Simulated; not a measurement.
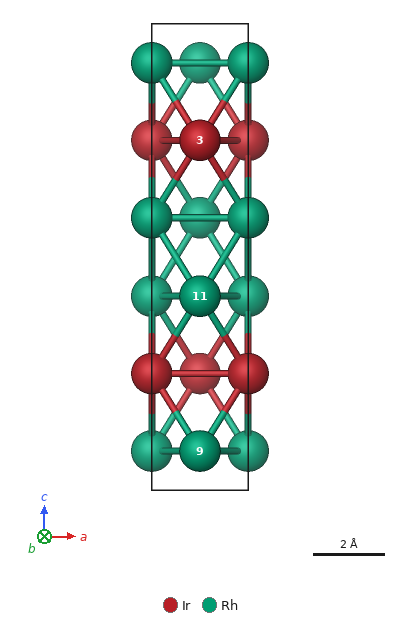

Fig. 1: The input geometry (ball-and-stick view of the cell of the calculation, along the b axis; atoms are numbered from 1 in the order of the input). An atom can appear more than once, as a periodic image. Near neighbours in the periodic cell (some may lie outside the picture): Ir has 6 Ir at 2.73 Å and 6 Rh at 2.70 Å; Rh has 3 Ir at 2.70 Å and 9 Rh at 2.73 Å.

# Single-point calculation, with input and output: IrRh₂

IrRh₂ (P6₃/mmc, 12 atoms in the cell), computed with DFT PBE, scalar-relativistic, plane waves, PAW, no spin polarisation.

The structure was made by a generator, so it may or may not be a known phase. Figures and captions count atoms from 1; the log counts them from 0 in places.

The input:
```yaml
crystal:
  lattice:
    - [2.7318740442, 0.0, 0.0]
    - [0.0, 4.7317446444, 0.0]
    - [0.0, 0.0, 13.2235244988]
  atoms:
    - { symbol: Ir, position: [0.0, 0.3333333333, 0.25] }
    - { symbol: Ir, position: [0.5, 0.8333333333, 0.25] }
    - { symbol: Ir, position: [0.5, 0.1666666667, 0.75] }
    - { symbol: Ir, position: [1.0, 0.6666666667, 0.75] }
    - { symbol: Rh, position: [0.0, 0.3333333333, 0.9159650846] }
    - { symbol: Rh, position: [0.5, 0.8333333333, 0.9159650846] }
    - { symbol: Rh, position: [0.0, 0.3333333333, 0.5840349154] }
    - { symbol: Rh, position: [0.5, 0.8333333333, 0.5840349154] }
    - { symbol: Rh, position: [0.5, 0.1666666667, 0.0840349154] }
    - { symbol: Rh, position: [1.0, 0.6666666667, 0.0840349154] }
    - { symbol: Rh, position: [0.5, 0.1666666667, 0.4159650846] }
    - { symbol: Rh, position: [1.0, 0.6666666667, 0.4159650846] }
basis:
  ecutwfc: 420
kpoints:
  mp_grid: { grid: [8, 6, 2] }
hamiltonian:
  xc: pbe
scf:
  occupations: { method: gaussian, width: 0.2 }
  lower_state_search: "off"
output:
  forces: true
  stress: true
  eigenvalues: true
```

Run on 1 thread of Arm Neoverse V1, 24 GiB of memory available, shared host.

Launched with:
```bash
dft run input.yaml --threads 1 --pin off --max-ram 2560MiB --backend cpu --events-out ev --progress --plain --runs-dir out
```

What the program printed:
```
Engine: dft, aarch64-unknown-linux-gnu
Pseudopotentials: kind: paw
Pseudopotential: Ir, paw, valence charge 17, recommended cutoff 420 eV (normal), Ir.paw
Pseudopotential: Rh, paw, valence charge 17, recommended cutoff 420 eV (normal), Rh.paw
Functional definition: PBE
  parameter kappa = 0.804
  parameter beta = 0.06672455060314922
  exchange = pbe_x(kappa = kappa, mu = beta*pi^2/3)
  correlation = pbe_c(beta = beta)
Crystal: 12 atoms, lattice volume = 170.934 Å³
Basis set: ecut = 420 eV, 3355 PW (Γ), exchange–correlation on 40×64×180 points (8 copies of the dense FFT grid, shifted against one another)
Bands: 123, of which v1, the nominal top of the filled ones, is band 102 counted from 1 (101 counted from 0)
Symmetry: 16 space group operations
Space group: P63/mmc (ITA 194), of the structure as read, at distance tolerance 5.5e-5 Å
k-points: 40 of 96
Non-local potential: Ir, projectors of the file, l = 0: 3, l = 1: 2, l = 2: 2, l = 3: 1
Non-local potential: Rh, projectors of the file, l = 0: 3, l = 1: 2, l = 2: 2, l = 3: 1
PAW form: soft (Blöchl's): semilocal exchange-correlation on the pseudo side does not see the compensation charge
PAW one-centre angular grid: Ir, 590 points (default); XC on 64 Gauss nodes
PAW one-centre angular grid: Rh, 590 points (default); XC on 64 Gauss nodes
Initial density: superposition of atomic densities (neutral atoms: chi_scale 0, normalization atom), corrected by the library's trained network
Initial wavefunctions: pseudopotential atomic-orbital guess
Functional: x = pbe(κ = 0.804, μ = 0.2195149727645171), c = pbe(β = 0.06672455060314922)
SCF iter   1: F=—  HF=-98964.147597 eV  |F-HF|=—  |Δ(HF+E_count)|=         —  Δρ=1.29e-2  dr2=7.70e-1  ethr=1.77e-3  ⟨swp⟩=5.1  Hψ=15502  notcnv=0  defer=17
preconditioner: auto → Kerker (q_TF=auto, 2.810 Å⁻¹)  [metal: Δε(μ)=0.017 eV  Ē_g=6.526 eV  σ=0.200 eV  W_gap=0.05  n_scr=64 (ndim 8)  ℏωp=29.5 eV  f_vac=0.000  D(μ)=17.87/eV (n_scr^D=230)]
SCF iter   2: F=—  HF=-98964.138111 eV  |F-HF|=—  |Δ(HF+E_count)|=   9.49e-3  Δρ=6.82e-3  dr2=2.62e-1  ethr=3.77e-4  ⟨swp⟩=1.0  Hψ=5680  notcnv=0  defer=17
SCF iter   3: F=—  HF=-98964.130398 eV  |F-HF|=—  |Δ(HF+E_count)|=   7.71e-3  Δρ=9.10e-4  dr2=8.97e-3  ethr=1.28e-4  ⟨swp⟩=1.1  Hψ=4726  notcnv=0  defer=17
SCF iter   4: F=—  HF=-98964.129642 eV  |F-HF|=—  |Δ(HF+E_count)|=   7.56e-4  Δρ=2.79e-4  dr2=3.52e-4  ethr=4.40e-6  ⟨swp⟩=1.6  Hψ=5008  notcnv=0  defer=17
SCF iter   5: F=—  HF=-98964.129616 eV  |F-HF|=—  |Δ(HF+E_count)|=   2.62e-5  Δρ=8.21e-5  dr2=9.17e-6  ethr=1.73e-7  ⟨swp⟩=2.1  Hψ=6607  notcnv=0  defer=17
SCF iter   6: F=—  HF=-98964.129737 eV  |F-HF|=—  |Δ(HF+E_count)|=   1.21e-4  Δρ=2.25e-5  dr2=6.69e-7  ethr=4.50e-9  ⟨swp⟩=2.5  Hψ=7134  notcnv=0  defer=17
SCF iter   7: F=-98964.129737 eV  HF=-98964.129737 eV  |F-HF|=4.45e-9  |Δ(HF+E_count)|=   9.97e-8  Δρ=8.09e-6  dr2=4.09e-8  ethr=4.90e-11  ⟨swp⟩=8.9  Hψ=18019  notcnv=0
SCF 1 converged in 7 iterations: F = -98964.129737 eV  dr2 = 4.09e-8
  greatest PAW one-centre occupation: 1.000 electrons in one spin orbital (limit 2), on the Ir atom at site 3 (counted from 0), in its partial waves of l = 0
SCF converged after 7 iterations
Free energy (F): -98964.129737 eV
Harris-Foulkes:  -98964.129737 eV  (|F-HF|=4.45e-9)
Internal energy: -98963.764251 eV  (E = F + TS)
E sigma→0 (E₀):  -98963.946994 eV
Entropy (-TS):   -0.365485 eV (-30.457 meV/atom)
Fermi energy:    22.876159 eV
--- Per-component energies (eV) ---
  E_band       = -1139.251027
  E_kinetic    = 7071.690679
  E_local      = -17148.458745  (includes V_loc(G=0)·N_el)
  E_nonlocal   = 3127.924824
  E_hartree    = 6165.649752
  E_xc         = -2844.758339
  E_vxc        = -3425.855544  (∫ρ·V_xc dr)
  E_paw        = -65588.639958  (= ΣΔE_a)
  E_vpaw       = -3095.856171  (= ΣTr[D̂ρ^β])
  E_aug_tail   = 0.007212  (compensation charges beyond the density's cutoff)
  E_ewald      = -29747.179675
  E_smearing   = -0.365485  (= −TS)
  E_closure    = -0.000000  (closes the sum)
  Σ components = -98964.129737   (vs F -98964.129737, Δ=0.00e0)
--- Forces (eV/Å), atoms counted from 1 ---
  atom   1  Ir     0.00000000    -0.01579847     0.00000000
  atom   2  Ir     0.00000000    -0.01579847     0.00000000
  atom   3  Ir    -0.00000000     0.01579847     0.00000000
  atom   4  Ir    -0.00000000     0.01579847     0.00000000
  atom   5  Rh     0.00000000    -0.00589179     0.01939276
  atom   6  Rh     0.00000000    -0.00589179     0.01939276
  atom   7  Rh     0.00000000    -0.00589179    -0.01939276
  atom   8  Rh     0.00000000    -0.00589179    -0.01939276
  atom   9  Rh    -0.00000000     0.00589179    -0.01939276
  atom  10  Rh    -0.00000000     0.00589179    -0.01939276
  atom  11  Rh    -0.00000000     0.00589179     0.01939276
  atom  12  Rh    -0.00000000     0.00589179     0.01939276
  max |Σ_I F_I| component: 1.21e-17 eV/Å
--- Stress (GPa, compression-positive) ---
        0.551384      -0.000000       0.000000
       -0.000000      -0.167614       0.000000
        0.000000       0.000000       0.646514
  P = ⅓ Tr σ = 0.3434 GPa (3.434 kbar)
--- Band table (eV; the first three rows and the last of 40) ---
  k-point 0: bands = ["-69.9031", "-69.9031", "-69.8631", "-69.8631", "-55.9937", "-55.9935", "-55.9463", "-55.9461", "-55.9164", "-55.9164", "-55.9009", "-55.9009", "-27.0402", "-27.0399", "-26.8047", "-26.8027", "-26.7162", "-26.7157", "-26.6285", "-26.6284", "-26.4909", "-26.4909", "-26.4752", "-26.4752", "-24.0986", "-24.0869", "-24.0636", "-24.0634", "-24.0610", "-24.0317", "-23.8408", "-23.8373", "-23.7596", "-23.7519", "-23.7438", "-23.7303", "-23.7286", "-23.7163", "-23.6567", "-23.6550", "-23.6004", "-23.5998", "-23.5972", "-23.5966", "-23.5555", "-23.5549", "-23.5522", "-23.5517", "13.4535", "13.8121", "15.7328", "15.9182", "15.9389", "16.0839", "16.2496", "16.4804", "16.6672", "16.7851", "16.9982", "17.2768", "17.3086", "17.8382", "18.0407", "18.2095", "18.3537", "19.2055", "19.2568", "19.2624", "19.3938", "19.4006", "19.4247", "19.4675", "19.6608", "19.6624", "19.6820", "19.9803", "19.9807", "19.9942", "19.9958", "20.0525", "20.0683", "20.3324", "20.3327", "20.3793", "20.4021", "20.4493", "20.4905", "20.5228", "20.8888", "20.8929", "21.0293", "21.1769", "21.8129", "21.8140", "21.8262", "21.8314", "22.0607", "22.3222", "22.7485", "22.7501", "23.0283", "23.0350", "23.0911", "23.0966", "23.1646", "23.2569", "23.3438", "23.4119", "23.4310", "23.4434", "23.4840", "23.6108", "23.9931", "24.0044", "24.0881", "24.2639", "25.5821", "26.6364", "26.6540", "27.6611", "30.8662", "30.9745", "31.0362"]
  k-point 1: bands = ["-69.9031", "-69.9031", "-69.8631", "-69.8631", "-55.9936", "-55.9936", "-55.9462", "-55.9462", "-55.9164", "-55.9164", "-55.9009", "-55.9009", "-27.0400", "-27.0400", "-26.8037", "-26.8037", "-26.7159", "-26.7159", "-26.6284", "-26.6284", "-26.4909", "-26.4909", "-26.4752", "-26.4752", "-24.0932", "-24.0932", "-24.0631", "-24.0631", "-24.0470", "-24.0470", "-23.8391", "-23.8391", "-23.7557", "-23.7557", "-23.7295", "-23.7295", "-23.7294", "-23.7294", "-23.6558", "-23.6558", "-23.6001", "-23.6001", "-23.5969", "-23.5969", "-23.5552", "-23.5552", "-23.5519", "-23.5519", "13.6145", "13.6145", "15.8289", "15.8289", "16.0187", "16.0187", "16.4478", "16.4478", "16.7609", "16.7609", "16.8419", "16.8419", "17.9567", "17.9567", "18.0083", "18.0083", "18.8219", "18.8219", "19.3183", "19.3183", "19.3247", "19.3247", "19.3571", "19.3571", "19.6218", "19.6218", "19.6287", "19.6287", "19.7605", "19.7605", "19.7620", "19.7620", "20.2176", "20.2176", "20.2177", "20.2177", "20.5442", "20.5442", "21.1337", "21.1337", "21.1959", "21.1959", "21.1995", "21.1995", "21.8765", "21.8765", "22.1770", "22.1770", "22.4311", "22.4311", "22.4338", "22.4338", "22.4486", "22.4486", "23.0835", "23.0835", "23.0892", "23.0892", "23.0916", "23.0916", "23.3807", "23.3807", "23.4235", "23.4235", "24.0006", "24.0006", "25.0136", "25.0136", "25.5006", "25.5006", "27.4123", "27.4123", "30.9989", "30.9989", "32.2261"]
  k-point 2: bands = ["-69.9005", "-69.9005", "-69.8658", "-69.8658", "-55.9889", "-55.9887", "-55.9429", "-55.9427", "-55.9225", "-55.9225", "-55.9031", "-55.9031", "-27.0035", "-27.0032", "-26.7987", "-26.7969", "-26.7220", "-26.7216", "-26.6193", "-26.6193", "-26.5143", "-26.5143", "-26.5002", "-26.5002", "-24.0686", "-24.0589", "-24.0520", "-24.0393", "-24.0389", "-24.0258", "-23.8515", "-23.8444", "-23.7494", "-23.7485", "-23.7432", "-23.7225", "-23.7219", "-23.7202", "-23.6498", "-23.6482", "-23.6247", "-23.6240", "-23.6095", "-23.6088", "-23.5835", "-23.5829", "-23.5621", "-23.5614", "13.7177", "14.0716", "15.7967", "15.9927", "16.1201", "16.3110", "16.3680", "16.6497", "16.7732", "16.9300", "17.2056", "17.2856", "17.4338", "17.8373", "18.0954", "18.3113", "18.4480", "19.0711", "19.1020", "19.1862", "19.3449", "19.4457", "19.4735", "19.4992", "19.5000", "19.6018", "19.6067", "19.7880", "20.0001", "20.0710", "20.1143", "20.1197", "20.1389", "20.1436", "20.2412", "20.3990", "20.4112", "20.4175", "20.4478", "20.5005", "20.6450", "20.7585", "20.7986", "20.9917", "21.6489", "21.7618", "21.7686", "21.8380", "21.9001", "22.0016", "22.2279", "22.6649", "22.7615", "22.9945", "23.0409", "23.0687", "23.1336", "23.1478", "23.1619", "23.2073", "23.2676", "23.3316", "23.3861", "23.4833", "23.5964", "23.5997", "23.6944", "24.1397", "24.9259", "26.4391", "26.6454", "29.5676", "30.8385", "31.2699", "31.6554"]
  k-point 39: bands = ["-69.8630", "-69.8630", "-69.8630", "-69.8630", "-55.9164", "-55.9164", "-55.9164", "-55.9164", "-55.9009", "-55.9009", "-55.9009", "-55.9009", "-27.0519", "-27.0519", "-27.0519", "-27.0519", "-26.7159", "-26.7159", "-26.7159", "-26.7159", "-26.6168", "-26.6168", "-26.6168", "-26.6168", "-24.0957", "-24.0957", "-24.0957", "-24.0957", "-24.0646", "-24.0646", "-24.0646", "-24.0646", "-23.8400", "-23.8400", "-23.8400", "-23.8400", "-23.7555", "-23.7555", "-23.7555", "-23.7555", "-23.7270", "-23.7270", "-23.7270", "-23.7270", "-23.6534", "-23.6534", "-23.6534", "-23.6534", "15.8394", "15.8394", "15.8394", "15.8394", "16.4437", "16.4437", "16.4437", "16.4437", "16.8436", "16.8436", "16.8436", "16.8436", "17.9564", "17.9564", "17.9564", "17.9564", "18.0104", "18.0104", "18.0104", "18.0104", "18.8198", "18.8198", "18.8198", "18.8198", "19.6249", "19.6249", "19.6249", "19.6249", "20.5462", "20.5462", "20.5462", "20.5462", "21.1362", "21.1362", "21.1362", "21.1362", "21.8733", "21.8733", "21.8733", "21.8733", "22.4469", "22.4469", "22.4469", "22.4469", "23.0941", "23.0941", "23.0941", "23.0941", "23.3826", "23.3826", "23.3826", "23.3826", "23.4244", "23.4244", "23.4244", "23.4244", "23.9976", "23.9976", "23.9976", "23.9976", "25.0091", "25.0091", "25.0091", "25.0091", "25.4974", "25.4974", "25.4974", "25.4974", "27.4073", "27.4073", "27.4073", "27.4073", "30.9964", "30.9964", "30.9964"]
```

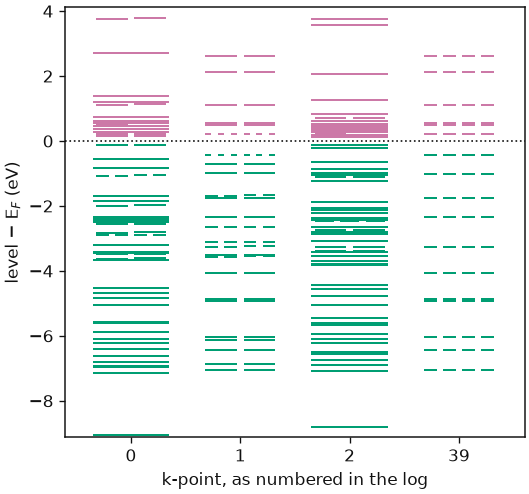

Fig. 2: Kohn–Sham levels near the Fermi level (dotted) at the few k-points that the log prints; levels within 0.02 eV of each other stand side by side. The system is metallic on the full mesh.

Results in brief:

- outcome: converged
- space group (tolerance 0.01 Å): P6₃/mmc (194)
- electrons treated: 204
- free energy: −98964.1297 eV
- Fermi energy: 22.876 eV
- gap on the k-point mesh: none (metallic)
- pressure: 0.34 GPa
- largest force (length of the vector): 0.020 eV/Å
- wall time: 41 s
- peak memory: 0.82 GiB

Spin–orbit coupling is left out, which matters for Ir.
